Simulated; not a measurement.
# CH4Si (triplet): one geometry, many settings

What do other methods and options give for CH4Si (triplet) at this geometry, and how long do they take?

The runs use an electronic-structure code, Gaussian basis; the settings change from run to run.

19 further runs of the same task are left out: 7 that didn't finish, 12 set aside as unsound or not needed.

### 1 The system

The geometry is a PBE0/def2-TZVP stationary point (not a proven minimum) of the parent state, kept for this charge and spin.

6 atoms, charge 0, spin multiplicity 3.

Atoms are counted from 1 here; the program's logs count them from 0.

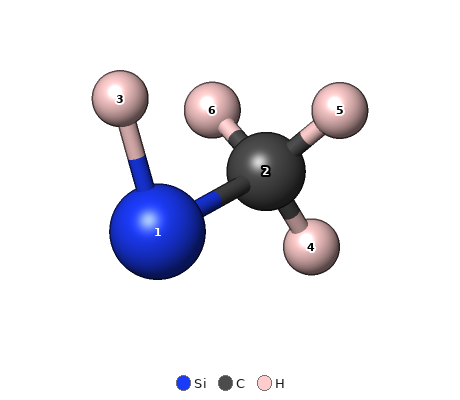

The structure; silicon blue, carbon dark grey, hydrogen pink; atoms are numbered from 1 in the order of the file.

### 2 BCCD on ROHF/STO-3G

The input, in.yaml:

```yaml
crystal:
  periodic: [false, false, false]
  atoms:
    - {symbol: Si, position_ang: [0.000000, -0.078870, 0.665530]}
    - {symbol: C, position_ang: [0.000000, 0.038824, -1.223517]}
    - {symbol: H, position_ang: [0.000000, 1.437843, 0.873048]}
    - {symbol: H, position_ang: [0.000000, -0.930054, -1.724242]}
    - {symbol: H, position_ang: [0.873556, 0.613614, -1.556876]}
    - {symbol: H, position_ang: [-0.873557, 0.613614, -1.556876]}
basis:
  gaussian: {orbitals: STO-3G}
magnetization: {spin_polarized: false, initial_magnetization: 2}
correlation: {method: bccd, electrons: all}
scf: {lower_state_search: off}
```

Command:

```console
$ dft run in.yaml --threads 1 --pin off --events-out ev --progress --plain --max-ram 2393MiB
```

The log of the run:

```text
Functional definition: HF
  name "HF"
  cite "Fock, Z. Phys. 61, 126 (1930) doi:10.1007/BF01340294"
  parent pbe
  exchange = exact_x
  correlation = 0
these checks for a lower state are left out or cut short: stability, starts, cluster_reference, orbital_swaps, neighbouring_geometries, increment
217 factors; integrals over basis functions are off by at most 3.0e-5 eV
mean field evaluation 1: about -8848.8101 eV, gradient 7.8e0 eV
mean field evaluation 2: about -8848.8644 eV, gradient 7.7e0 eV
mean field evaluation 4: about -8849.5897 eV, gradient 6.7e-1 eV
mean field evaluation 8: about -8849.5947 eV, gradient 3.0e-6 eV
mean field -8849.59473432 eV, -325.2166080156 hartree, gradient 9.5e-6 eV, S^2 2.000000; 0 other end points of the search recorded, 0 dependent functions left out
reference -8849.59473432 eV, -325.2166080156 hartree; 13, 11 occupied and 5, 7 virtual orbitals, 217 factors
second order -2.14108909 eV of doubles, -0.00366184 eV of singles
cycle   1  -2.67443395 eV  change   -5.3e-1 eV  update   5.8e-2
cycle   2  -2.96072440 eV  change   -2.9e-1 eV  update   2.4e-2
cycle   3  -2.97047549 eV  change   -9.8e-3 eV  update   5.1e-3
cycle   4  -2.97255995 eV  change   -2.1e-3 eV  update   1.7e-3
cycle   5  -2.97238945 eV  change    1.7e-4 eV  update   5.2e-4
cycle   6  -2.97238298 eV  change    6.5e-6 eV  update   2.2e-4
cycle   7  -2.97251972 eV  change   -1.4e-4 eV  update   7.1e-5
cycle   8  -2.97252301 eV  change   -3.3e-6 eV  update   2.7e-5
Total energy: -8852.56725734 eV, -325.3258462215 hartree
Checks for a lower state left out: stability, starts, cluster_reference, orbital_swaps, neighbouring_geometries, increment
```

It took 0.42 s on 1 thread of Arm Neoverse V1, shared host.

From the report: correlation -2.9725 eV; largest double amplitude 0.07.

### 3 BCCD on ROHF/def2-SVP

Edit in.yaml of step 2 so:

```diff
@@ -10,5 +10,4 @@
 basis:
-  gaussian: {orbitals: STO-3G}
+  gaussian: {orbitals: def2-SVP}
 magnetization: {spin_polarized: false, initial_magnetization: 2}
-correlation: {method: bccd, electrons: all}
-scf: {lower_state_search: off}
+correlation: {method: bccd, electrons: valence}
```

Same command.

The log of the run, shortened:

```text
Functional definition: HF
  name "HF"
  cite "Fock, Z. Phys. 61, 126 (1930) doi:10.1007/BF01340294"
  parent pbe
[...]
523 factors; integrals over basis functions are off by at most 1.2e-3 eV
[...]
mean field -8950.31339525 eV, -328.9179505350 hartree, gradient 2.1e-6 eV, S^2 2.000000; 0 other end points of the search recorded, 0 dependent functions left out
[...]
6 core orbitals not correlated: weight in the atoms' cores, before any rotation towards them, 1.000 or more for the frozen orbitals, at most 0.000 for the correlated occupied ones
reference -8950.31339525 eV, -328.9179505350 hartree; 7, 5 occupied and 39, 41 virtual orbitals, 523 factors
second order -5.85725864 eV of doubles, -0.02880682 eV of singles
cycle   1  -6.53531893 eV  change   -6.5e-1 eV  update   6.2e-2
[...]
cycle  11  -6.78877989 eV  change    3.3e-6 eV  update   1.3e-5
Total energy: -8957.10217514 eV, -329.1674335944 hartree
```

It took 2.1 s on 1 thread of Arm Neoverse V1, shared host.

From the report: correlation -6.7888 eV; largest double amplitude 0.03.

### 4 CCSD on UHF/cc-pVDZ

Edit in.yaml of step 3 so:

```diff
@@ -10,4 +10,5 @@
 basis:
-  gaussian: {orbitals: def2-SVP}
-magnetization: {spin_polarized: false, initial_magnetization: 2}
-correlation: {method: bccd, electrons: valence}
+  gaussian: {orbitals: cc-pVDZ}
+magnetization: {spin_polarized: true, initial_magnetization: 2}
+correlation: {method: ccsd, electrons: outside_noble_gas}
+output: {forces: true}
```

Same command.

The log of the run, shortened:

```text
Functional definition: HF
  name "HF"
  cite "Fock, Z. Phys. 61, 126 (1930) doi:10.1007/BF01340294"
  parent pbe
[...]
489 factors; integrals over basis functions are off by at most 1.1e-3 eV
[...]
mean field -8953.68751950 eV, -329.0419473142 hartree, gradient 2.1e-6 eV, S^2 2.004111; 0 other end points of the search recorded, 0 dependent functions left out
6 core orbitals not correlated: weight in the atoms' cores, before any rotation towards them, 1.000 or more for the frozen orbitals, at most 0.000 for the correlated occupied ones
reference -8953.68751950 eV, -329.0419473142 hartree; 7, 5 occupied and 39, 41 virtual orbitals, 489 factors
second order -5.88993253 eV of doubles, -0.00000000 eV of singles
cycle   1  -6.54337505 eV  change   -6.5e-1 eV  update   6.3e-2
[...]
cycle  13  -6.82321540 eV  change    2.2e-6 eV  update   1.3e-6
[...]
Total energy: -8960.51073490 eV, -329.2926958553 hartree
Atom 0 at     0.000000    -0.078870     0.665530 Å, force    -0.000000     1.498797    -0.276916 eV/Å
Atom 1 at     0.000000     0.038824    -1.223517 Å, force     0.000000    -0.646233    -0.512837 eV/Å
Atom 2 at     0.000000     1.437843     0.873048 Å, force     0.000000    -0.498798     1.017370 eV/Å
Atom 3 at     0.000000    -0.930054    -1.724242 Å, force    -0.000000    -0.351695    -0.412814 eV/Å
Atom 4 at     0.873556     0.613614    -1.556876 Å, force     0.405747    -0.001035     0.092599 eV/Å
Atom 5 at    -0.873557     0.613614    -1.556876 Å, force    -0.405747    -0.001036     0.092599 eV/Å
Dipole moment:    -0.000000    -0.095388    -0.103626 e Å
```

It took 5.5 s on 1 thread of Arm Neoverse V1, shared host.

From the report: ⟨S²⟩ of the determinant 2.004 (pure triplet: 2.00); correlation -6.8232 eV; T1 0.014; largest double amplitude 0.03.

### 5 CCSD(T)/cc-pVDZ

Edit in.yaml of step 4 so:

```diff
@@ -12,3 +12,4 @@
 magnetization: {spin_polarized: true, initial_magnetization: 2}
-correlation: {method: ccsd, electrons: outside_noble_gas}
+hamiltonian: {xc: {name: PBE0}}
+correlation: {method: ccsd_t, electrons: all}
 output: {forces: true}
```

Launched as before.

The log of the run, shortened:

```text
Functional definition: PBE0
  name "PBE0"
  cite "Adamo & Barone, J. Chem. Phys. 110, 6158 (1999) doi:10.1063/1.478522"
  cite "Perdew, Burke & Ernzerhof, Phys. Rev. Lett. 77, 3865 (1996) doi:10.1103/PhysRevLett.77.3865"
  parent pbe
[...]
489 factors; integrals over basis functions are off by at most 1.1e-3 eV
[...]
mean field -8972.09042896 eV, -329.7182417631 hartree, gradient 5.7e-6 eV, S^2 2.002270; 0 other end points of the search recorded, 0 dependent functions left out
reference -8953.40584638 eV, -329.0315960179 hartree; 13, 11 occupied and 39, 41 virtual orbitals, 489 factors
second order -6.38483311 eV of doubles, -0.20761871 eV of singles
cycle   1  -7.09093115 eV  change   -5.0e-1 eV  update   5.6e-2
[...]
cycle  11  -7.32664365 eV  change   -5.8e-7 eV  update   1.5e-6
perturbative correction -0.20510160 eV, -0.0075373448 hartree
[...]
Total energy: -8960.93759163 eV, -329.3083825508 hartree
Atom 0 at     0.000000    -0.078870     0.665530 Å, force    -0.000000     1.464829    -0.278522 eV/Å
Atom 1 at     0.000000     0.038824    -1.223517 Å, force     0.000000    -0.644677    -0.499527 eV/Å
Atom 2 at     0.000000     1.437843     0.873048 Å, force     0.000000    -0.473448     1.007155 eV/Å
Atom 3 at     0.000000    -0.930054    -1.724242 Å, force    -0.000000    -0.364001    -0.415175 eV/Å
Atom 4 at     0.873556     0.613614    -1.556876 Å, force     0.420034     0.008649     0.093034 eV/Å
Atom 5 at    -0.873557     0.613614    -1.556876 Å, force    -0.420034     0.008649     0.093034 eV/Å
Dipole moment:    -0.000000    -0.091470    -0.110233 e Å
```

Wall time 31 s (1 thread of Arm Neoverse V1, shared host); peak memory 0.29 GiB.

From the report: ⟨S²⟩ of the determinant 2.002 (pure triplet: 2.00); correlation -7.5317 eV; T1 0.009; largest double amplitude 0.03. The orbitals are Kohn-Sham ones, so correlation energy and T1 don't compare with those on Hartree-Fock orbitals.

### 6 CCSDTQ on ROHF/STO-3G

Edit in.yaml of step 5 so:

```diff
@@ -10,6 +10,6 @@
 basis:
-  gaussian: {orbitals: cc-pVDZ}
-magnetization: {spin_polarized: true, initial_magnetization: 2}
-hamiltonian: {xc: {name: PBE0}}
-correlation: {method: ccsd_t, electrons: all}
-output: {forces: true}
+  gaussian: {orbitals: STO-3G}
+magnetization: {spin_polarized: false, initial_magnetization: 2}
+correlation: {method: ccsdtq, electrons: outside_noble_gas, diis_vectors: 1}
+accuracy: high
+scf: {lower_state_search: full}
```

Same command.

The log of the run, shortened:

```text
Functional definition: HF
  name "HF"
  cite "Fock, Z. Phys. 61, 126 (1930) doi:10.1007/BF01340294"
  parent pbe
[...]
311 factors; integrals over basis functions are off by at most 8.4e-9 eV
[...]
mean field -8849.59481428 eV, -325.2166109542 hartree, gradient 2.8e-8 eV, S^2 2.000000; 5 other end points of the search recorded, 0 dependent functions left out
6 core orbitals not correlated: weight in the atoms' cores, before any rotation towards them, 1.000 or more for the frozen orbitals, at most 0.000 for the correlated occupied ones
reference -8849.59481428 eV, -325.2166109542 hartree; 7, 5 occupied and 5, 7 virtual orbitals, 311 factors
second order -2.06415144 eV of doubles, -0.00339125 eV of singles
cycle   1  -2.59726610 eV  change   -5.3e-1 eV  update   5.9e-2
[...]
cycle  35  -2.92846442 eV  change   6.9e-10 eV  update   1.2e-9
Total energy: -8852.52327871 eV, -325.3242300367 hartree
```

Run time: 63 s. Hardware: 1 thread of Arm Neoverse V1, shared host; peak memory 0.74 GiB.

From the report: correlation -2.9285 eV; T1 0.008; largest double amplitude 0.07.

### 7 All runs side by side

Where basis and cores are those of an earlier UCCSDT(Q)/cc-pVDZ run (-8960.7305 eV), and the state is the same kind, the miss against it is given.

```tsv
level	correlated	functions	energy (eV)	from UCCSDT(Q) (meV)	time
BCCD on ROHF/STO-3G	all	18	-8852.5673		0.42 s
BCCD on ROHF/def2-SVP	valence	52	-8957.1022		2.1 s
CCSD on UHF/cc-pVDZ	outside noble gas	52	-8960.5107	219.8	5.5 s
CCSD(T)/cc-pVDZ (on PBE0 orbitals)	all	52	-8960.9376		31 s
CCSDTQ on ROHF/STO-3G	outside noble gas	18	-8852.5233		63 s
```

### 8 What came out

```
quantity                        value
    runs                            5
quickest  BCCD on ROHF/STO-3G, 0.42 s
 slowest  CCSDTQ on ROHF/STO-3G, 63 s
```

**Reading.** Total energies in different bases, with other cores or another treatment of relativity can't be set against each other. CCSDTQ on ROHF/STO-3G took 150 times as long as BCCD on ROHF/STO-3G; the jobs differ in more than the method.
